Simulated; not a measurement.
## Geometry relaxation, with input and output: Si4H12OF2 (part 1 of 2)

- system: Si4H12OF2
- method: RKS PBE0-D4/def2-SVP

The input holds or restrains some coordinates. Forces given for the steps count only the free coordinates. Figures and captions count atoms from 1; the log counts them from 0 in places.

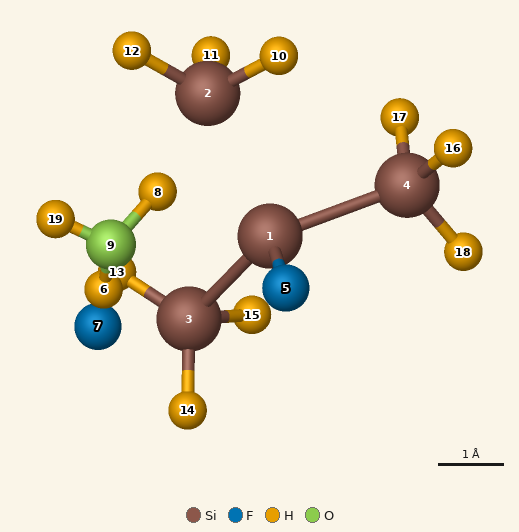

Figure 1. The starting structure (ball-and-stick view, seen at a tilt; atoms are numbered from 1 in the order of the input). Bond lengths as drawn: F–Si 1.65 Å, H–O 0.96 to 1.24 Å, H–Si 1.45 to 1.51 Å and Si–Si 2.33 to 2.35 Å.

### Input
```yaml
crystal:
  periodic: [false, false, false]
  atoms:
    - {symbol: Si, position_ang: [-0.335200, -0.524700, 0.356200]}
    - {symbol: Si, position_ang: [1.720300, -0.037500, -1.121300]}
    - {symbol: Si, position_ang: [-2.242600, 0.834400, 0.140400]}
    - {symbol: Si, position_ang: [-0.369700, -2.836100, 0.040800]}
    - {symbol: F, position_ang: [0.311800, -0.392800, 1.864500]}
    - {symbol: H, position_ang: [0.359000, 2.335400, 1.051200]}
    - {symbol: F, position_ang: [-0.939000, 2.422300, 0.780500]}
    - {symbol: H, position_ang: [1.410300, 1.176600, 0.246900]}
    - {symbol: O, position_ang: [1.421500, 2.149400, 1.016800]}
    - {symbol: H, position_ang: [2.619600, -1.160000, -0.833300]}
    - {symbol: H, position_ang: [0.985400, -0.390200, -2.341700]}
    - {symbol: H, position_ang: [2.652400, 1.007400, -1.610300]}
    - {symbol: H, position_ang: [-2.206900, 1.667500, -1.053300]}
    - {symbol: H, position_ang: [-2.866300, 1.240700, 1.386600]}
    - {symbol: H, position_ang: [-3.173400, -0.262400, -0.306600]}
    - {symbol: H, position_ang: [0.853800, -3.532900, 0.451100]}
    - {symbol: H, position_ang: [-0.552400, -3.106800, -1.388600]}
    - {symbol: H, position_ang: [-1.472100, -3.489700, 0.755300]}
    - {symbol: H, position_ang: [1.823400, 2.899400, 0.564600]}
basis:
  gaussian: {orbitals: def2-SVP}
hamiltonian: {xc: pbe0, dispersion: d4}
relax: {f_tol: 0.04, max_steps: 150, escape_saddle: false, constraints: [{distance: [0, 6]}, {distance: [5, 8]}, {distance: [1, 7]}, {distance: [0, 1]}, {distance: [5, 6]}, {distance: [7, 8]}]}
```

Launched with:
```bash
dft run in.yaml --threads 4 --pin off --events-out ev --progress --plain --max-ram 66560MiB --backend cuda --devices 0, --max-vram 37GiB
```

### Log
```
Functional definition: PBE0
  name "PBE0"
  cite "Adamo & Barone, J. Chem. Phys. 110, 6158 (1999) doi:10.1063/1.478522"
  cite "Perdew, Burke & Ernzerhof, Phys. Rev. Lett. 77, 3865 (1996) doi:10.1103/PhysRevLett.77.3865"
  parent pbe
  parameter a = 0.25
  parameter kappa = 0.804
  parameter beta = 0.06672455060314922
  exchange = (1 - a)*pbe_x(kappa = kappa, mu = beta*pi^2/3) + a*exact_x
  correlation = pbe_c(beta = beta)
1775 factors; integrals over basis functions are off by at most 4.1e-4 eV
mean field evaluation 1: about -39143.7179 eV, gradient 5.5e1 eV
mean field evaluation 2: about -39135.2101 eV, gradient 8.9e1 eV
mean field evaluation 4: about -39149.0288 eV, gradient 2.5e0 eV
mean field evaluation 8: about -39149.0641 eV, gradient 7.4e-2 eV
mean field evaluation 16: about -39149.0641 eV, gradient 4.2e-5 eV
mean field -39149.06414031 eV, -1438.7015709676 hartree, gradient 4.2e-5 eV, S^2 0.000000; 0 other end points of the search recorded, 0 dependent functions left out
the calculation of the forces begins
reference -39149.06417745 eV, -1438.7015723326 hartree; 47, 47 occupied and 127, 127 virtual orbitals, 1775 factors
relax step   1: F+E_penalty+E_count = -39149.52420379 eV  Δ(F+E_penalty+E_count) = +0.000e0 eV  max|allowed force component| = 8.311e-1 eV/Å  Δτ_max = 0.0000 Å  (27 SCF iters, accepted)
  distance Si 0 - F 6 held at 3.037995 Å   reaction = +5.9631e-1 eV/Å
  distance H 5 - O 8 held at 1.079206 Å   reaction = -4.0498e-1 eV/Å
  distance Si 1 - H 7 held at 1.855292 Å   reaction = -7.8751e-1 eV/Å
  distance Si 0 - Si 1 held at 2.577877 Å   reaction = +4.7826e-1 eV/Å
  distance H 5 - F 6 held at 1.328772 Å   reaction = +1.0022e0 eV/Å
  distance H 7 - O 8 held at 1.240650 Å   reaction = +2.0235e0 eV/Å
these checks for a lower state are left out or cut short: starts, cluster_reference, orbital_swaps, neighbouring_geometries, increment
1775 factors; integrals over basis functions are off by at most 4.4e-4 eV
mean field -39149.36325804 eV, -1438.7125633414 hartree, gradient 2.7e-5 eV, S^2 0.000000; 0 other end points of the search recorded, 0 dependent functions left out
[... from here on the field's lines of each further geometry are left out, up to the last ...]
relax step   2: F+E_penalty+E_count = -39149.83046308 eV  Δ(F+E_penalty+E_count) = -3.063e-1 eV  max|allowed force component| = 4.858e-1 eV/Å  Δτ_max = 0.1934 Å  (29 SCF iters, accepted)
relax step   3: F+E_penalty+E_count = -39149.86466641 eV  Δ(F+E_penalty+E_count) = -3.420e-2 eV  max|allowed force component| = 5.430e-1 eV/Å  Δτ_max = 0.1943 Å  (30 SCF iters, accepted)
relax step   4: F+E_penalty+E_count = -39149.93220160 eV  Δ(F+E_penalty+E_count) = -6.754e-2 eV  max|allowed force component| = 2.299e-1 eV/Å  Δτ_max = 0.2000 Å  (29 SCF iters, accepted)
relax step   5: F+E_penalty+E_count = -39149.95108134 eV  Δ(F+E_penalty+E_count) = -1.888e-2 eV  max|allowed force component| = 1.199e-1 eV/Å  Δτ_max = 0.0360 Å  (30 SCF iters, accepted)
relax step   6: F+E_penalty+E_count = -39149.98505615 eV  Δ(F+E_penalty+E_count) = -3.397e-2 eV  max|allowed force component| = 1.059e-1 eV/Å  Δτ_max = 0.1713 Å  (28 SCF iters, accepted)
relax step   7: F+E_penalty+E_count = -39150.01461607 eV  Δ(F+E_penalty+E_count) = -2.956e-2 eV  max|allowed force component| = 1.635e-1 eV/Å  Δτ_max = 0.1999 Å  (30 SCF iters, accepted)
relax step   8: F+E_penalty+E_count = -39150.03037302 eV  Δ(F+E_penalty+E_count) = -1.576e-2 eV  max|allowed force component| = 3.036e-1 eV/Å  Δτ_max = 0.1945 Å  (30 SCF iters, accepted)
relax step   9: F+E_penalty+E_count = -39150.04188176 eV  Δ(F+E_penalty+E_count) = -1.151e-2 eV  max|allowed force component| = 2.613e-1 eV/Å  Δτ_max = 0.0948 Å  (30 SCF iters, accepted)
relax step  10: F+E_penalty+E_count = -39150.05115491 eV  Δ(F+E_penalty+E_count) = -9.273e-3 eV  max|allowed force component| = 1.789e-1 eV/Å  Δτ_max = 0.1413 Å  (29 SCF iters, accepted)
relax step  11: F+E_penalty+E_count = -39150.04395895 eV  Δ(F+E_penalty+E_count) = +7.196e-3 eV  max|allowed force component| = 1.675e-1 eV/Å  Δτ_max = 0.1925 Å  (29 SCF iters, rejected (line search))
relax step  12: F+E_penalty+E_count = -39150.05463607 eV  Δ(F+E_penalty+E_count) = -3.481e-3 eV  max|allowed force component| = 8.889e-2 eV/Å  Δτ_max = 0.0939 Å  (28 SCF iters, accepted)
relax step  13: F+E_penalty+E_count = -39150.03778586 eV  Δ(F+E_penalty+E_count) = +1.685e-2 eV  max|allowed force component| = 2.090e-1 eV/Å  Δτ_max = 0.1012 Å  (29 SCF iters, rejected (line search))
the calculation of the forces begins
reference -39149.57366208 eV, -1438.7202955472 hartree; 47, 47 occupied and 127, 127 virtual orbitals, 1775 factors
relax step  14: F+E_penalty+E_count = -39150.05929800 eV  Δ(F+E_penalty+E_count) = -4.662e-3 eV  max|allowed force component| = 2.062e-2 eV/Å  Δτ_max = 0.0428 Å  (29 SCF iters, accepted)
```

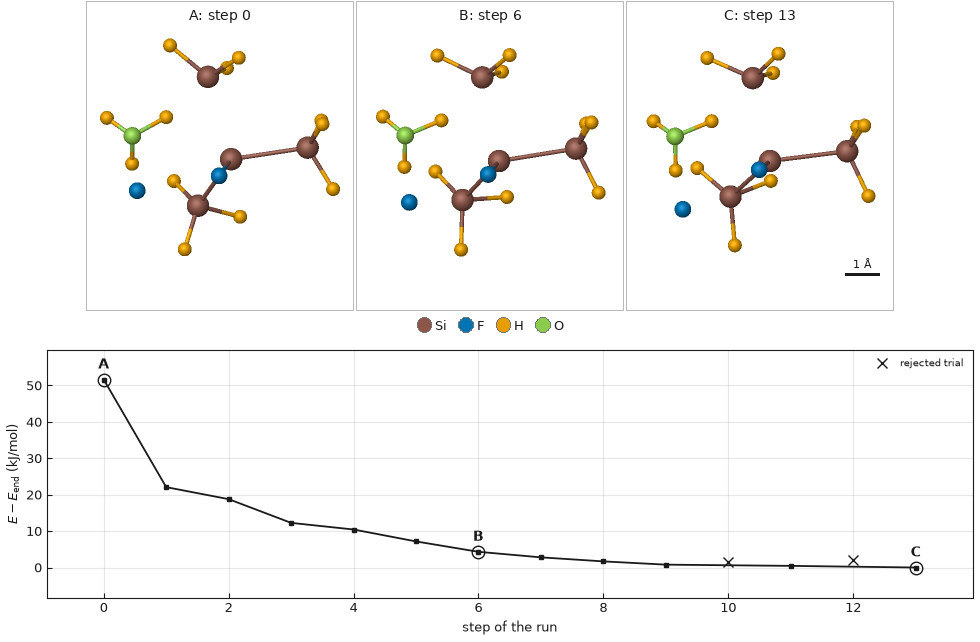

Figure 2. Frames of the restrained relaxation (ball-and-stick view, seen at a tilt) above the curves, on which the letters mark them (the first geometry is step 0 here and step 1 in the log).

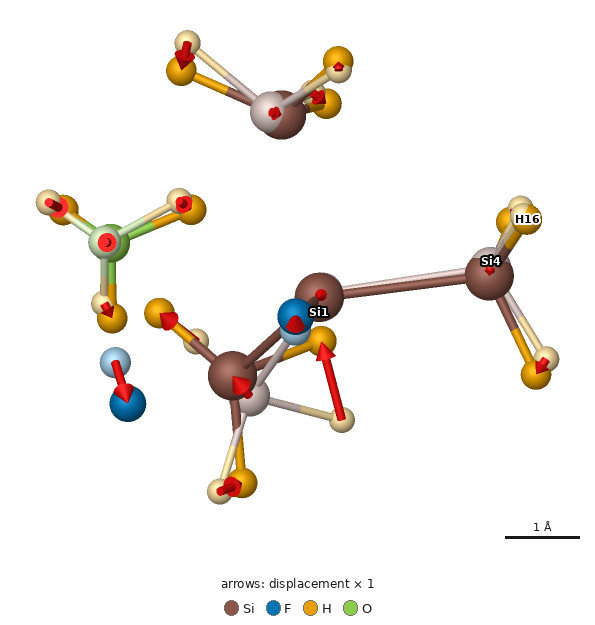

Figure 3. Start (faint) and end (solid) with the displacements as red arrows, at true length (ball-and-stick view, seen at a tilt). The two geometries are laid on each other by the best rigid fit. The energy falls by 51.6 kJ/mol in 13 geometry steps. Largest force component: 0.83 eV/Å at the start, 0.021 eV/Å at the end. The line search rejected the trial steps at points 10, 12 (counted from 0) and went back. The largest move after the best rigid fit is that of H15, 1.12 Å. Largest moves by element: H 1.12 Å, F 0.74 Å, Si 0.44 Å, O 0.35 Å. Distances before and after: Si3–H15 1.506 → 1.559 Å, Si3–H13 1.456 → 1.503 Å, Si3–H14 1.452 → 1.490 Å, Si2–H10 1.467 → 1.492 Å. Among the angles that change: Si1–Si3–H15 96.2° → 82.5°, Si3–Si1–F5 110.9° → 122.4°, H13–Si3–H15 100.9° → 94.7°. (Atoms are counted from 1 in the order of the input.)

```
  distance Si 0 - F 6 held at 3.037995 Å   reaction = +2.9621e-1 eV/Å
  distance H 5 - O 8 held at 1.079206 Å   reaction = -8.6976e-2 eV/Å
  distance Si 1 - H 7 held at 1.855292 Å   reaction = -8.1224e-1 eV/Å
  distance Si 0 - Si 1 held at 2.577877 Å   reaction = +5.6148e-1 eV/Å
  distance H 5 - F 6 held at 1.328772 Å   reaction = +4.1652e-1 eV/Å
  distance H 7 - O 8 held at 1.240650 Å   reaction = +1.4376e0 eV/Å
1775 factors; integrals over basis functions are off by at most 4.9e-4 eV
mean field -39149.57362645 eV, -1438.7202942381 hartree, gradient 8.4e-6 eV, S^2 0.000000; 1 other end points of the search recorded, 0 dependent functions left out
the calculation of the forces begins
reference -39149.57366208 eV, -1438.7202955472 hartree; 47, 47 occupied and 127, 127 virtual orbitals, 1775 factors
Total energy: -39150.05933362 eV, -1438.7381436472 hartree
Atom 0 at    -0.129428    -0.546909     0.685258 Å, force     0.292146     0.344888    -0.328369 eV/Å
Atom 1 at     1.605224    -0.164286    -1.182905 Å, force    -0.173290    -0.614113    -0.168152 eV/Å
Atom 2 at    -1.832356     0.991858     0.171070 Å, force    -0.008563    -0.005868     0.014317 eV/Å
Atom 3 at    -0.439114    -2.816210     0.137029 Å, force    -0.007021    -0.003300    -0.001990 eV/Å
Atom 4 at     0.727495    -0.475303     2.082601 Å, force     0.003929     0.003343    -0.008782 eV/Å
Atom 5 at     0.189205     2.245026     1.169192 Å, force    -0.480017     0.004359     0.123261 eV/Å
Atom 6 at    -1.106600     2.222651     1.462489 Å, force     0.503395    -0.267661    -0.188344 eV/Å
Atom 7 at     1.129511     1.070824     0.117215 Å, force    -0.156416     1.770650     1.313574 eV/Å
Atom 8 at     1.180522     2.132058     0.757833 Å, force     0.028937    -1.240655    -0.771119 eV/Å
Atom 9 at     2.689772    -1.157495    -0.932083 Å, force    -0.009119     0.003298     0.006066 eV/Å
Atom 10 at     0.766745    -0.552988    -2.354245 Å, force     0.003894    -0.000594     0.009626 eV/Å
Atom 11 at     2.250710     1.148179    -1.517534 Å, force    -0.001269    -0.001788    -0.000092 eV/Å
Atom 12 at    -1.472544     2.031685    -0.852758 Å, force     0.001889     0.008940     0.002398 eV/Å
Atom 13 at    -3.106153     1.012583     0.944432 Å, force     0.013761     0.002210    -0.008280 eV/Å
Atom 14 at    -2.216451    -0.094714    -0.878244 Å, force    -0.005635    -0.003504    -0.000399 eV/Å
Atom 15 at     0.799157    -3.578154     0.481377 Å, force    -0.000440     0.006774     0.001437 eV/Å
Atom 16 at    -0.727504    -2.957576    -1.319616 Å, force     0.001802    -0.001947     0.000479 eV/Å
Atom 17 at    -1.587210    -3.337887     0.938280 Å, force     0.000737     0.000416    -0.001925 eV/Å
Atom 18 at     1.278917     2.826659     0.090410 Å, force    -0.008721    -0.005447     0.006295 eV/Å
Dipole moment:     0.615649     0.043213    -0.449797 e Å
```

### Trajectory as extended XYZ (Å, eV, eV/Å), 14 frames, from step=1 to step=14
```
19
Properties=species:S:1:pos:R:3:forces:R:3 step=1 energy=-39149.52420
Si   -0.3352   -0.5247    0.3562    0.7820   0.7673   0.6403
Si    1.7203   -0.0375   -1.1213   -0.2943  -0.7320  -0.3338
Si   -2.2426    0.8344    0.1404    0.5035   0.2849  -0.1919
Si   -0.3697   -2.8361    0.0408    0.0710  -0.1460  -0.3885
F     0.3118   -0.3928    1.8645   -0.1302   0.0668   0.0180
H     0.3590    2.3354    1.0512   -1.4060   0.1263  -0.3113
F    -0.9390    2.4223    0.7805    1.0343  -0.5564   0.1988
H     1.4103    1.1766    0.2469   -0.2709   2.0946   1.6780
O     1.4215    2.1494    1.0168    0.3044  -2.0123  -0.9878
H     2.6196   -1.1600   -0.8333    0.2518  -0.4712   0.2734
H     0.9854   -0.3902   -2.3417   -0.4180  -0.1434  -0.4836
H     2.6524    1.0074   -1.6103    0.0090   0.6270   0.2058
H    -2.2069    1.6675   -1.0533   -0.0785   0.3298  -0.5963
H    -2.8663    1.2407    1.3866   -0.2786   0.1157   0.6636
H    -3.1734   -0.2624   -0.3066   -0.1107  -0.3953  -0.1210
H     0.8538   -3.5329    0.4511    0.5622   0.0003   0.2229
H    -0.5524   -3.1068   -1.3886   -0.1096  -0.0586  -0.5862
H    -1.4721   -3.4897    0.7553   -0.4975   0.0337   0.3533
H     1.8234    2.8994    0.5646    0.0761   0.0687  -0.2539
19
Properties=species:S:1:pos:R:3:forces:R:3 step=2 energy=-39149.83046
Si   -0.2666   -0.4974    0.4831    0.1499   0.5559  -0.0968
Si    1.6844   -0.1025   -1.1549    0.0307  -0.3367  -0.2019
Si   -2.1955    0.8615    0.1188    0.4385   0.1013   0.2063
Si   -0.3351   -2.8189   -0.0227   -0.0192   0.1332   0.2821
F     0.2613   -0.3547    2.0399    0.0159  -0.1061  -0.4858
H     0.3611    2.3193    1.0347   -1.3513   0.1513  -0.2501
F    -0.9385    2.4494    0.7902    0.9385  -0.5202   0.0877
H     1.3284    1.1148    0.1992   -0.1428   1.8958   1.7505
O     1.4100    2.0700    0.9867    0.2889  -1.5386  -1.1701
H     2.6015   -1.2222   -0.8044    0.1045  -0.0174  -0.0173
H     0.9308   -0.4324   -2.3969   -0.1257  -0.0085  -0.0130
H     2.5396    1.1111   -1.4923   -0.2482  -0.2103   0.1816
H    -2.2197    1.6928   -1.1055    0.0148   0.0984  -0.1647
H    -2.8383    1.2258    1.3993   -0.1607   0.0218   0.1369
H    -3.0809   -0.3009   -0.3247    0.0383  -0.1104  -0.0682
H     0.9355   -3.4408    0.4442    0.0634  -0.0679  -0.0090
H    -0.5417   -3.0961   -1.4688    0.0122   0.0893  -0.1168
H    -1.4807   -3.3768    0.7564   -0.0053  -0.0188   0.0077
H     1.8443    2.7981    0.5175   -0.0423  -0.1121  -0.0591
19
Properties=species:S:1:pos:R:3:forces:R:3 step=3 energy=-39149.86467
Si   -0.2810   -0.4747    0.4915    0.8899   0.1677   0.0769
Si    1.6845   -0.1285   -1.1403   -0.1734  -0.2571  -0.2378
Si   -2.1942    0.8888    0.1144    0.3031   0.2479   0.2944
Si   -0.3323   -2.7959   -0.0105   -0.1183   0.1477   0.1782
F     0.4441   -0.3893    1.9838   -0.4681   0.0112  -0.4888
H     0.3400    2.3192    1.0218   -1.1744   0.1397  -0.2026
F    -0.9586    2.4722    0.7852    0.7797  -0.5712   0.0592
H     1.2611    1.0610    0.2191   -0.0056   1.8035   1.5505
O     1.3794    2.0315    0.9829    0.2025  -1.2873  -1.1209
H     2.6340   -1.2338   -0.8018   -0.0314   0.0805  -0.0263
H     0.9014   -0.4488   -2.3748    0.0598   0.0261   0.0169
H     2.4904    1.1321   -1.4143   -0.1918  -0.2909   0.0351
H    -2.2187    1.7168   -1.1236    0.0285  -0.0030  -0.0184
H    -2.8770    1.2367    1.3905   -0.0900  -0.0180  -0.0378
H    -3.0370   -0.3073   -0.3485    0.0736   0.0007  -0.0225
H     0.9467   -3.4226    0.4478   -0.0505   0.0096  -0.0411
H    -0.5344   -3.0301   -1.4719    0.0042   0.0161   0.0216
H    -1.4846   -3.3531    0.7684    0.0683  -0.0481  -0.0675
H     1.8359    2.7258    0.4801   -0.1061  -0.1751   0.0310
```

Run time: the PBE0-D4/def2-SVP run behind this (19 atoms in its input) took 32 s on one NVIDIA H100 GPU, with 4 threads of AMD EPYC 7R13. The host and GPU were shared, so the time is rough. The program was a development build.
